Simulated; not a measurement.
# ZrS2 (P-3m1): a volume series of phonon spectra

Which modes of ZrS2 drive its thermal expansion? The starting cell is a computed one from a database.

Program: an electronic-structure code. Level of theory: DFT LDA, scalar-relativistic, plane waves, PAW; PAW set soft_1. Results are calculated unless marked as measured.

**What experiment says.**

“High temperature equilibrium of 3D and 2D chalcogenide perovskites” (2022, arxiv:2212.01429) quotes from earlier work for ZrS2, trigonal layered 1T (bulk crystal): lattice constant a 3.663 Å [Literature value quoted for comparison; measurement temperature not given]; lattice constant c 5.821 Å [Literature value quoted for comparison; measurement temperature not given].

### 1. The starting structure

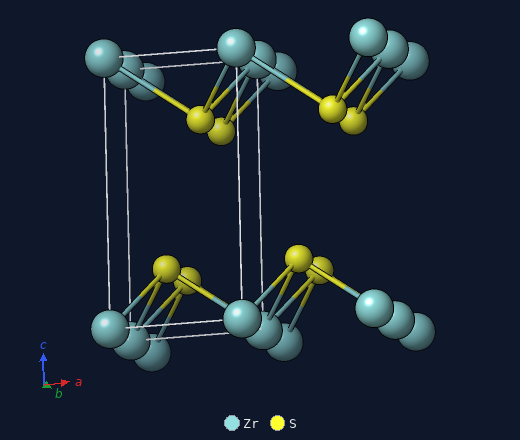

The cell as given, from a free direction (zirconium light teal, sulfur yellow). 2×2×1 cells are drawn. Bonds to atoms that aren't drawn are left out. Some periodic images of atoms are drawn too.

Structure file:

```cif
data_structure
_symmetry_space_group_name_H-M 'P-3m1'
_symmetry_Int_Tables_number 164
_cell_length_a 3.6914
_cell_length_b 3.6914
_cell_length_c 6.0411
_cell_angle_alpha 90.000
_cell_angle_beta 90.000
_cell_angle_gamma 120.000
_cell_volume 71.29
loop_
_atom_site_label
_atom_site_type_symbol
_atom_site_symmetry_multiplicity
_atom_site_Wyckoff_symbol
_atom_site_fract_x
_atom_site_fract_y
_atom_site_fract_z
_atom_site_occupancy
Zr1 Zr 1 a 0.00000 0.00000 0.00000 1
S1 S 2 d 0.66667 0.33333 0.76209 1
```

### 2. Probe on a coarse mesh

Before spending time, one coarse run tells the gap and the pressure of the starting cell.

Input file input.yaml:

```yaml
crystal:
  lattice:
    - [3.6913825498, 0.0, 0.0]
    - [-1.8456912749, 3.1968310632, 0.0]
    - [0.0, 0.0, 6.04107701]
  atoms:
    - { symbol: Zr, position: [0.0, 0.0, 0.0] }
    - { symbol: S, position: [0.66666667, 0.33333333, 0.76209003] }
    - { symbol: S, position: [0.33333333, 0.66666667, 0.23790997] }
kpoints:
  mp_grid: { grid: [6, 6, 4] }
hamiltonian:
  xc: lda
  pseudopotentials: { kind: paw, paw: { folder: soft_1 }, xc_functional: pbe }
scf:
  occupations: { method: gaussian, width: 0.1 }
  lower_state_search: "off"
output:
  forces: true
  stress: true
  eigenvalues: true
```

Started as:

```bash
$ dft run input.yaml --threads 18 --pin off --max-ram 92160MiB --backend cuda --events-out ev --progress --plain --runs-dir out --max-vram 78GiB
```

Numbers of over 12 decimals in the logs are rounded to 6 here.

The log of the run:

```text
Engine: dft, aarch64-unknown-linux-gnu
Pseudopotentials: kind: paw
Pseudopotential: Zr, paw, valence charge 12, recommended cutoff 420 eV (normal), soft_1/Zr.paw
Pseudopotential: S, paw, valence charge 6, recommended cutoff 420 eV (normal), soft_1/S.paw
Functional definition: SPW92
  exchange = slater_x
  correlation = pw_c
device memory: the entry about to start is reckoned to put 0.9 GiB on a device that reports 156.2 GiB free (of which the cap on the GPU budget leaves the run 78.0 GiB)
GPU FFT provider: cuFFT
GPU libraries: cuBLAS 13.8.1, cuFFT 12.4.0, cuSOLVER 12.3.2
GPU matrix products: emulated (plane waves: as basis.precision tells), large ones in fixed point in workspaces of 1.00 GiB
Crystal: 3 atoms, lattice volume = 71.289 Å³
Basis set: ecut = 420 eV, 1389 PW (Γ)
Bands: 16, of which v1, the nominal top of the filled ones, is band 12 counted from 1 (11 counted from 0)
Symmetry: 12 space group operations
Space group: P-3m1 (ITA 164), of the structure as read, at distance tolerance 4.1e-5 Å
k-points: 24 of 144
Non-local potential: Zr, projectors of the file, l = 0: 3, l = 1: 2, l = 2: 2, l = 3: 1
Non-local potential: S, projectors of the file, l = 0: 2, l = 1: 2, l = 2: 1
PAW form: soft (Blöchl's): semilocal exchange-correlation on the pseudo side does not see the compensation charge
PAW frozen core: Zr, regenerated for the run's functional, and the local potential with it (the file was generated under x = pbe(κ = 0.804, μ = 0.219515), c = pbe(β = 0.066725))
PAW frozen core: S, regenerated for the run's functional, and the local potential with it (the file was generated under x = pbe(κ = 0.804, μ = 0.219515), c = pbe(β = 0.066725))
PAW one-centre angular grid: Zr, 590 points (default); XC on 64 Gauss nodes
PAW one-centre angular grid: S, 110 points (default); XC on 64 Gauss nodes
Initial density: superposition of atomic densities (chi_scale 0.1, normalization cell, long waves kept (reshape's long-wave potential 0.07 eV rms))
Initial wavefunctions: pseudopotential atomic-orbital guess
GPU buffer pool allocated for 28125 grid points (all kernels)
GPU transforms: local potential and band sums: pruned to the plane-wave sphere, on 25×25×45
Functional: x = slater, c = lda
SCF iter   1: F=—  HF=-5822.418005 eV  |F-HF|=—  |Δ(HF+E_count)|=         —  Δρ=4.68e-2  dr2=5.37e0  ethr=3.10e-3  ⟨swp⟩=6.1  Hψ=2350  notcnv=0
preconditioner: auto → Resta (q_TF=auto, 2.276 Å⁻¹)  ε∞=6.9  [insulator: Δε(μ)=0.616 eV  Ē_g=7.261 eV  σ=0.100 eV  W_gap=1.00  n_scr=22 (ndim 8)  ℏωp=17.6 eV  f_vac=0.005  D(μ)=0.00/eV (n_scr^D=0)  ε∞_Penn≈6.9]
SCF iter   2: F=—  HF=-5821.472561 eV  |F-HF|=—  |Δ(HF+E_count)|=   9.45e-1  Δρ=2.13e-2  dr2=1.18e0  ethr=3.10e-3  ⟨swp⟩=3.0  Hψ=802  notcnv=0
SCF iter   3: F=—  HF=-5821.205306 eV  |F-HF|=—  |Δ(HF+E_count)|=   2.67e-1  Δρ=4.46e-3  dr2=2.38e-2  ethr=3.10e-3  ⟨swp⟩=2.6  Hψ=638  notcnv=0
SCF iter   4: F=—  HF=-5821.200273 eV  |F-HF|=—  |Δ(HF+E_count)|=   5.03e-3  Δρ=1.08e-3  dr2=1.91e-3  ethr=9.92e-5  ⟨swp⟩=2.4  Hψ=744  notcnv=0
SCF iter   5: F=—  HF=-5821.200187 eV  |F-HF|=—  |Δ(HF+E_count)|=   8.63e-5  Δρ=3.47e-4  dr2=1.38e-4  ethr=7.96e-6  ⟨swp⟩=2.0  Hψ=551  notcnv=0
SCF iter   6: F=—  HF=-5821.200239 eV  |F-HF|=—  |Δ(HF+E_count)|=   5.24e-5  Δρ=6.65e-5  dr2=4.34e-6  ethr=5.74e-7  ⟨swp⟩=2.2  Hψ=541  notcnv=0
SCF iter   7: F=—  HF=-5821.200196 eV  |F-HF|=—  |Δ(HF+E_count)|=   4.40e-5  Δρ=1.53e-5  dr2=2.69e-7  ethr=1.81e-8  ⟨swp⟩=2.2  Hψ=565  notcnv=0
SCF iter   8: F=-5821.200196 eV  HF=-5821.200196 eV  |F-HF|=2.68e-9  |Δ(HF+E_count)|=   1.06e-7  Δρ=2.99e-6  dr2=8.18e-9  ethr=4.17e-10  ⟨swp⟩=7.0  Hψ=1947  notcnv=0
SCF 1 converged in 8 iterations: F = -5821.200196 eV  dr2 = 8.18e-9
  greatest PAW one-centre occupation: 0.993 electrons in one spin orbital (limit 2), on the Zr atom at site 0 (counted from 0), in its partial waves of l = 0
SCF converged after 8 iterations
Free energy (F): -5821.200196 eV
Harris-Foulkes:  -5821.200196 eV  (|F-HF|=2.68e-9)
Internal energy: -5821.200196 eV  (E = F + TS)
E sigma→0 (E₀):  -5821.200196 eV
Fermi energy:    6.647685 eV
--- Per-component energies (eV) ---
  E_band       = -183.791705
  E_kinetic    = 526.185829
  E_local      = -1379.014967  (includes V_loc(G=0)·N_el)
  E_nonlocal   = 147.800320
  E_hartree    = 493.172191
  E_xc         = -329.738491
  E_vxc        = -348.013012  (∫ρ·V_xc dr)
  E_paw        = -4011.998570  (= ΣΔE_a)
  E_vpaw       = -117.094026  (= ΣTr[D̂ρ^β])
  E_aug_tail   = -0.000023  (compensation charges beyond the density's cutoff)
  E_ewald      = -1268.283280
  E_core_change = 0.676796  (= ΣΔE_core)
  E_smearing   = -0.000000  (= −TS)
  E_closure    = -0.000000  (closes the sum)
  Σ components = -5821.200196   (vs F -5821.200196, Δ=0.00e0)
--- Forces (eV/Å), atoms counted from 1 ---
  atom   1  Zr     0.00000000     0.00000000     0.00000000
  atom   2  S      0.00000000     0.00000000     0.30515791
  atom   3  S      0.00000000    -0.00000000    -0.30515791
  max |Σ_I F_I| component: 5.55e-17 eV/Å
--- Stress (GPa, compression-positive) ---
       -5.000320      -0.000000       0.000000
       -0.000000      -5.000320       0.000000
        0.000000       0.000000      -3.423899
  P = ⅓ Tr σ = -4.4748 GPa (-44.748 kbar)
--- Band table (eV; the first three rows and the last of 24) ---
  k-point 0: bands = [... 8 lower, 3.4262, 6.1335, 6.1335, 6.1627, 7.6878, 7.6878, 8.5150, 11.1780]
  k-point 1: bands = [... 8 lower, 3.4399, 5.3930, 6.0829, 6.0829, 7.6744, 7.6744, 8.7329, 11.3231]
  k-point 2: bands = [... 8 lower, 3.4540, 4.5565, 6.0333, 6.0333, 7.6608, 7.6608, 8.8407, 11.4776]
  k-point 23: bands = [... 8 lower, 3.1246, 4.3274, 4.4628, 4.4628, 8.3854, 9.0362, 9.0362, 11.6687]
```

Wall time 0.99 s (1 × NVIDIA GB200 with 18 threads of Arm Neoverse V2, shared host); peak memory 1.1 GiB; 1.7 s of CPU time.

Numbers from this step:

| Property | Result |
| --- | --- |
| pressure | -4.475 GPa |
| gap on the k-mesh | 0.9498 eV |
| volume per atom | 23.76 Å³/atom |

Force by atom:

```csv
atom,x (eV/Å),y (eV/Å),z (eV/Å),size
Zr1,0.000,0.000,0.000,0.000
S2,0.000,0.000,0.305,0.305
S3,0.000,0.000,-0.305,0.305
```

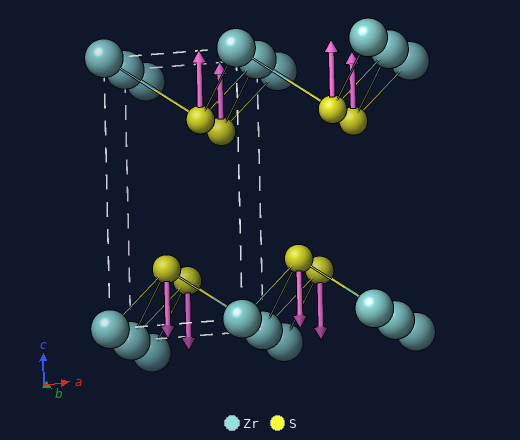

Force as arrows, the longest 0.305 eV/Å. Bonds to atoms that aren't drawn are left out. 2×2×1 cells are drawn. Some periodic images of atoms are drawn too.

The start is under -4.5 GPa at this level and looks like an insulator or semiconductor on this mesh.

### 3. Relaxation

The vibrations must be taken about the equilibrium of this functional, not about the starting cell, so the structure is relaxed.

input.yaml, the sections that differ from step 2:

```yaml
kpoints:
  mp_grid: { grid: [9, 9, 6] }
scf:
  occupations: { method: gaussian, width: 0.02 }
  lower_state_search: "off"
relax:
  adjacent_minimum: "off"
  f_tol: 0.005
  max_steps: 80
  cell: { stress_tol: 0.05 }
# crystal, hamiltonian, output: as in step 2
```

The log of the run:

```text
[...]
Crystal: 3 atoms, lattice volume = 71.289 Å³
Basis set: ecut = 420 eV, 1389 PW (Γ)
Bands: 16, of which v1, the nominal top of the filled ones, is band 12 counted from 1 (11 counted from 0)
Symmetry: 12 space group operations
[...]
k-points: 62 of 486
[...]
SCF iter   1: F=—  HF=-5822.430103 eV  |F-HF|=—  |Δ(HF+E_count)|=         —  Δρ=4.68e-2  dr2=5.41e0  ethr=3.10e-3  ⟨swp⟩=6.3  Hψ=6173  notcnv=0
[...]
SCF iter   2: F=—  HF=-5821.483944 eV  |F-HF|=—  |Δ(HF+E_count)|=   9.46e-1  Δρ=2.14e-2  dr2=1.20e0  ethr=3.10e-3  ⟨swp⟩=3.0  Hψ=2113  notcnv=0
[...]
SCF iter   8: F=-5821.209538 eV  HF=-5821.209538 eV  |F-HF|=6.34e-9  |Δ(HF+E_count)|=   1.42e-7  Δρ=3.53e-6  dr2=1.26e-8  ethr=4.17e-10  ⟨swp⟩=6.8  Hψ=4960  notcnv=0
SCF 1 converged in 8 iterations: F = -5821.209538 eV  dr2 = 1.26e-8
[...]
relax step   1: F+E_penalty+E_count = -5821.20953753 eV  Δ(F+E_penalty+E_count) = +0.000e0 eV  max|allowed force component| = 2.960e-1 eV/Å  Δτ_max = 0.0000 Å  P = -4.531 GPa  Ω = 71.289 Å³  (8 SCF iters, dr2 threshold 1.00e-7 eV, accepted)
[...]
Crystal: 3 atoms, lattice volume = 62.203 Å³
Basis set: ecut = 420 eV, 1225 PW (Γ)
[...]
iter 1 solved again at ethr=2.18e-3 eV; its pass at ethr=3.10e-3 eV (dr2=5.22e-1 eV) is discarded
[...]
SCF iter   2: F=—  HF=-5821.269129 eV  |F-HF|=—  |Δ(HF+E_count)|=   9.54e-2  Δρ=5.84e-3  dr2=6.40e-2  ethr=2.18e-3  ⟨swp⟩=2.9  Hψ=1711  notcnv=0
[...]
SCF iter   6: F=-5821.250284 eV  HF=-5821.250284 eV  |F-HF|=2.01e-7  |Δ(HF+E_count)|=   1.06e-6  Δρ=1.80e-5  dr2=2.52e-7  ethr=1.25e-9  ⟨swp⟩=7.8  Hψ=5884  notcnv=0
SCF 2 converged in 6 iterations: F = -5821.250284 eV  dr2 = 2.52e-7
relax step   2: F+E_penalty+E_count = -5821.25028377 eV  Δ(F+E_penalty+E_count) = -4.075e-2 eV  max|allowed force component| = 1.360e-1 eV/Å  Δτ_max = 0.1023 Å  P = +3.128 GPa  Ω = 62.203 Å³  energy of the carried Pulay correction = +1.380e-3 eV  (6 SCF iters, dr2 threshold 3.00e-7 eV, accepted)
[...]
Crystal: 3 atoms, lattice volume = 64.488 Å³
[...]
SCF iter   6: F=-5821.291171 eV  HF=-5821.291171 eV  |F-HF|=1.60e-7  |Δ(HF+E_count)|=   2.49e-7  Δρ=1.19e-5  dr2=2.38e-7  ethr=1.25e-9  ⟨swp⟩=5.4  Hψ=6154  notcnv=0
SCF 3 converged in 6 iterations: F = -5821.291171 eV  dr2 = 2.38e-7
relax step   3: F+E_penalty+E_count = -5821.29117065 eV  Δ(F+E_penalty+E_count) = -4.089e-2 eV  max|allowed force component| = 1.799e-2 eV/Å  Δτ_max = 0.0134 Å  P = -0.335 GPa  Ω = 64.488 Å³  energy of the carried Pulay correction = +1.016e-3 eV  (6 SCF iters, dr2 threshold 3.00e-7 eV, accepted)
[...]
relax step   4: F+E_penalty+E_count = -5821.29465226 eV  Δ(F+E_penalty+E_count) = -3.482e-3 eV  max|allowed force component| = 1.815e-2 eV/Å  Δτ_max = 0.0283 Å  P = -0.036 GPa  Ω = 63.219 Å³  energy of the carried Pulay correction = +1.217e-3 eV  (6 SCF iters, dr2 threshold 3.00e-7 eV, accepted)
[...]
relax step   5: F+E_penalty+E_count = -5821.29467641 eV  Δ(F+E_penalty+E_count) = -2.415e-5 eV  max|allowed force component| = 5.815e-4 eV/Å  Δτ_max = 0.0038 Å  P = -0.003 GPa  Ω = 63.333 Å³  energy of the carried Pulay correction = +1.198e-3 eV  (5 SCF iters, dr2 threshold 2.06e-8 eV, accepted)
[...]
SCF iter   1: F=—  HF=-5821.293702 eV  |F-HF|=—  |Δ(HF+E_count)|=         —  Δρ=1.20e-4  dr2=9.22e-7  ethr=6.24e-7  ⟨swp⟩=3.1  Hψ=9048  notcnv=0
[...]
SCF iter   2: F=—  HF=-5821.293642 eV  |F-HF|=—  |Δ(HF+E_count)|=   6.01e-5  Δρ=6.31e-5  dr2=2.45e-7  ethr=3.84e-9  ⟨swp⟩=2.9  Hψ=1820  notcnv=0
[...]
SCF iter   6: F=-5821.293643 eV  HF=-5821.293643 eV  |F-HF|=8.19e-12  |Δ(HF+E_count)|=  7.82e-11  Δρ=1.41e-7  dr2=1.45e-11  ethr=1.00e-12  ⟨swp⟩=5.7  Hψ=5664  notcnv=0
SCF 6 converged in 6 iterations: F = -5821.293643 eV  dr2 = 1.45e-11
[...]
relax step   6: F+E_penalty+E_count = -5821.29364279 eV  Δ(F+E_penalty+E_count) = +1.034e-3 eV  max|allowed force component| = 5.508e-4 eV/Å  Δτ_max = 0.0000 Å  P = -0.008 GPa  Ω = 63.333 Å³  stress off target by 1.53e-2 GPa  SCF on the basis re-selected at this cell (its energy is not comparable with the rows above)  (6 SCF iters)
basis re-selected at this cell: Δ(F+E_penalty+E_count) = +1.034e-3 eV, ΔP = -0.005 GPa vs the last step (what re-selecting the basis moved, of the pressure what is left beyond the Pulay correction that the steps carried, after the strain that the cell walked since its last selection, with what the two solves' SCF thresholds leave and, on support functions, any second-order correction that the steps lacked; it is no measure of the basis error at this ecutwfc). The dense FFT grid was sized anew with the basis: this SCF ran on 25×25×40 points, the steps before it on 25×25×45, so part of this shift can come from that change (see relax.cell in the input reference). [rest of the remark cut]
SCF converged after 6 iterations
Free energy (F): -5821.293643 eV
[...]
Internal energy: -5821.293643 eV  (E = F + TS)
E sigma→0 (E₀):  -5821.293643 eV
Fermi energy:    8.297661 eV
[...]
--- Forces (eV/Å), atoms counted from 1 ---
  atom   1  Zr     0.00000000    -0.00000000     0.00000000
  atom   2  S      0.00000000     0.00000000    -0.00055080
  atom   3  S      0.00000000    -0.00000000     0.00055080
  max |Σ_I F_I| component: 1.85e-17 eV/Å
--- Stress (GPa, compression-positive) ---
       -0.003777       0.000000       0.000000
        0.000000      -0.003777       0.000000
        0.000000       0.000000      -0.015289
  P = ⅓ Tr σ = -0.0076 GPa (-0.076 kbar)
--- Band table (eV; the first three rows and the last of 62) ---
  k-point 0: bands = [... 8 lower, 4.9483, 7.8038, 7.8038, 8.0413, 9.3371, 9.3371, 10.0269, 12.6885]
  k-point 1: bands = [... 8 lower, 4.9642, 7.4737, 7.7444, 7.7444, 9.3223, 9.3223, 10.2414, 12.8311]
  k-point 2: bands = [... 8 lower, 4.9971, 6.4067, 7.6294, 7.6294, 9.2916, 9.2916, 10.4467, 13.1367]
  k-point 61: bands = [... 8 lower, 4.6803, 5.5325, 5.9666, 5.9666, 10.1930, 10.6131, 10.6131, 13.7225]
--- Relaxed structure (5 steps of the walk, 5 accepted, 1 SCFs on fresh bases) ---
  F+E_penalty+E_count = -5821.29364279 eV   max|allowed force component| = 5.508e-4 eV/Å   (the final SCF, on the basis selected at the relaxed cell)
  cell:  # Å, volume = 63.3329 Å³
    - [3.596187, 0.0, 0]
    - [-1.798093, 3.114389, 0]
    - [0, 0, 5.654758]
  atoms:
    - { symbol: Zr, position: [0, 0, -7.896753428303372e-19] }
    - { symbol: S, position: [0.666667, 0.333333, 0.743322] }
    - { symbol: S, position: [0.333333, 0.666667, 0.256678] }
```

The job ended after 5.3 s (1 × NVIDIA GB200 with 18 threads; peak memory 1.2 GiB).

The steps of the relaxation:

```csv
step,energy less that of the first step (eV),largest force component (eV/Å),pressure (GPa),volume (Å³)
1,0.0000,0.2960,-4.53,71.29
2,-0.0407,0.1360,3.13,62.20
3,-0.0816,0.0180,-0.33,64.49
4,-0.0851,0.0181,-0.04,63.22
5,-0.0851,0.0006,0.00,63.33
6*,-0.0841,0.0006,-0.01,63.33
```

Relaxation steps marked * repeat the geometry before them on a plane-wave basis chosen anew for their cell, so energy and pressure can jump there.

The run keeps the 12 symmetry operations that it works with, so distortions that break them were not tested.

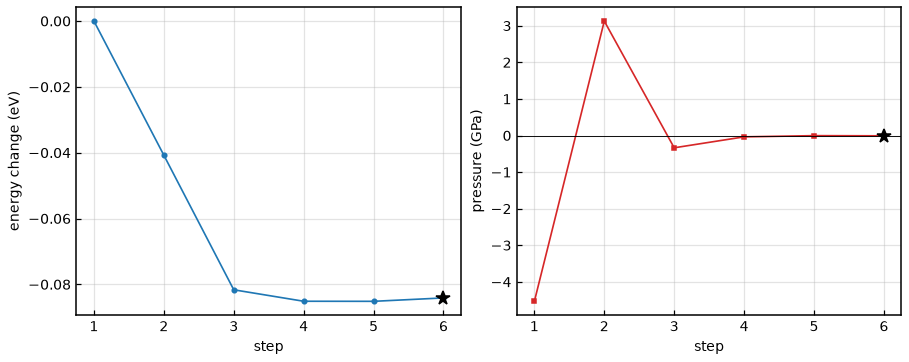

Energy and pressure along the relaxation. Stars mark steps on a basis chosen anew.

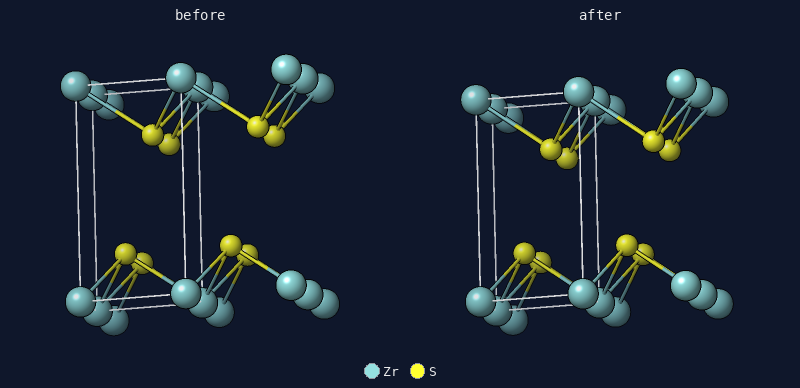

The structure before and after the relaxation, drawn at the same scale. Bonds to atoms that aren't drawn are left out.

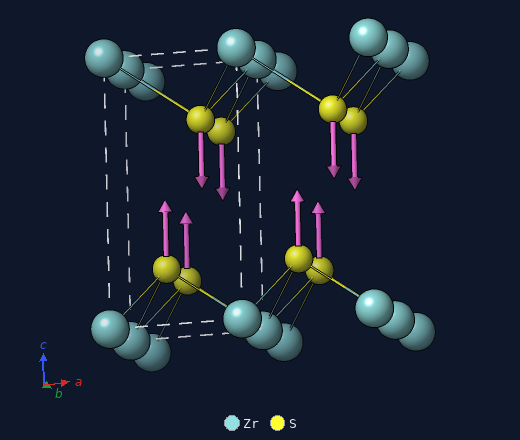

Displacements in the relaxation, exaggerated, measured against the changing cell; the longest in the cell stands for 0.11 Å. Bonds to atoms that aren't drawn are left out. 2×2×1 cells are drawn. Some periodic images of atoms are drawn too.

```csv
"conventional cell, symmetrised",before,after,change
a (Å),3.691,3.596,-2.6 %
b (Å),3.691,3.596,-2.6 %
c (Å),6.041,5.655,-6.4 %
volume (Å³/atom),23.76,21.11,-11.2 %
```

The atoms that moved most (Å, as changes of fractional coordinates times the final cell):

```csv
atom,dx,dy,dz,length
S2,0.000,0.000,-0.106,0.106
S3,0.000,0.000,0.106,0.106
```

The relaxed structure:

```xyz
3
Lattice="3.5962 0.0000 0.0000 -1.7981 3.1144 0.0000 0.0000 0.0000 5.6548" Properties=species:S:1:pos:R:3 pbc="T T T"
Zr    0.0000    0.0000    0.0000
S     1.7981    1.0381    4.2033
S     0.0000    2.0763    1.4515
```

This step gave:

| Item | Value |
| --- | --- |
| pressure | -0.007614 GPa |
| gap on the k-mesh | 0.5141 eV |
| volume per atom | 21.11 Å³/atom |

The relaxation ends with a largest force component of 5.5e-4 eV/Å and a pressure of -0.01 GPa.

### 4. A second relaxation

The relaxation is run once more from where the first one ended, as the script does after a large change of volume or of the gap, with mesh and occupations reviewed.

input.yaml, the sections that differ from step 3:

```yaml
crystal:
  lattice:
    - [3.5961868324, 0.0, 0.0]
    - [-1.7980934162, 3.1143891536, 0.0]
    - [0.0, 0.0, 5.6547584052]
  atoms:
    - { symbol: Zr, position: [0.0, 0.0, 0.0] }
    - { symbol: S, position: [0.6666666667, 0.3333333333, 0.7433221021] }
    - { symbol: S, position: [0.3333333333, 0.6666666667, 0.2566778979] }
kpoints:
  mp_grid: { grid: [12, 12, 6] }
# hamiltonian, scf, output, relax: as in step 3
```

The log of the run:

```text
[...]
GPU FFT provider: cuFFT
GPU libraries: cuBLAS 13.8.1, cuFFT 12.4.0, cuSOLVER 12.3.2
[...]
Crystal: 3 atoms, lattice volume = 63.333 Å³
Basis set: ecut = 420 eV, 1231 PW (Γ)
Bands: 16, of which v1, the nominal top of the filled ones, is band 12 counted from 1 (11 counted from 0)
Symmetry: 12 space group operations
[...]
k-points: 100 of 864
[...]
--- Relaxed structure (1 steps of the walk, 1 accepted, 1 SCFs on fresh bases) ---
[...]
cell:  # Å, volume = 63.3329 Å³
    - [3.596187, 0.0, 0.0]
    - [-1.798093, 3.114389, 0.0]
    - [0.0, 0.0, 5.6547584052]
  atoms:
    - { symbol: Zr, position: [0.0, 0.0, 0.0] }
    - { symbol: S, position: [0.666667, 0.333333, 0.7433221021] }
    - { symbol: S, position: [0.333333, 0.666667, 0.2566778979] }
[key lines of the parts left out:]
SCF converged after 7 iterations
Free energy (F): -5821.294661 eV
Fermi energy:    8.275053 eV
P = ⅓ Tr σ = -0.0175 GPa (-0.175 kbar)
```

Run time: 2.5 s. Hardware: 1 × NVIDIA GB200 with 18 threads; peak memory 1.1 GiB; 8.2 s of CPU time.

Little changed from the start: no atom moved by 0.005 Å and no cell edge by 0.1 %.

Numbers from this step:

- pressure: -0.01746 GPa
- gap on the k-mesh: 0.4695 eV

[end of part 1 of 4]

[Logs are printed without paths, hosts, clocks, repeated set-up lines and the standing remarks that a program may print on its own settings, such as how far it seeks lower states.]

[Hosts, paths, dates, database ids (printed as entryN), source tags and the programs' standing remarks are cut or masked in the printed files.]

[A step with changed settings may run another functional than the one named; its input shows which.]

[Of the runs on displaced cells, only some may be shown.]
